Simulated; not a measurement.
# Ni: spin-wave dispersion

Ni in the cubic space group Im3̄m, with a = 2.767 Å. Magnons computed with PBEsol, from exchange couplings between the atomic moments.

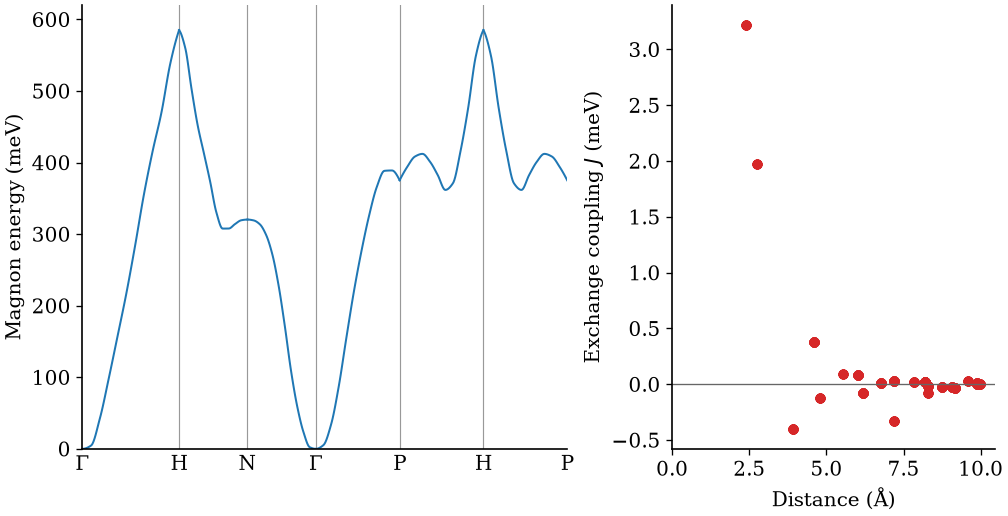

The order computed is ferromagnetic, with moments of 0.53 μB on Ni. It is the lowest of the few orders that were tried for this material, which needn't be the order found in nature. The one branch reaches up to 585.1 meV, at H. From Γ towards H the energy starts as the square of the wavevector, as it should in a ferromagnet. The right-hand panel shows the strongest couplings. The largest, 3.2 meV between Ni atoms 2.40 Å apart, favours parallel moments. Energies are minus the sum of J e·e′ over all pairs, each counted twice, with unit vectors e. The calculation is adiabatic: no gap from magnetic anisotropy, and no damping, which in a metal can wash out the upper branches.

This is not the usual form of Ni, which has the space group Fm3̄m.

Cost of the run (SCF, exchange couplings and bands, from a saved state, PBEsol, spin-polarised, Ni, 1 atom, k-mesh 20×20×20, cutoff 420 eV): 2 min of wall time on 4 threads of Arm Neoverse V2, shared host. The earlier runs whose files it reads are not counted.
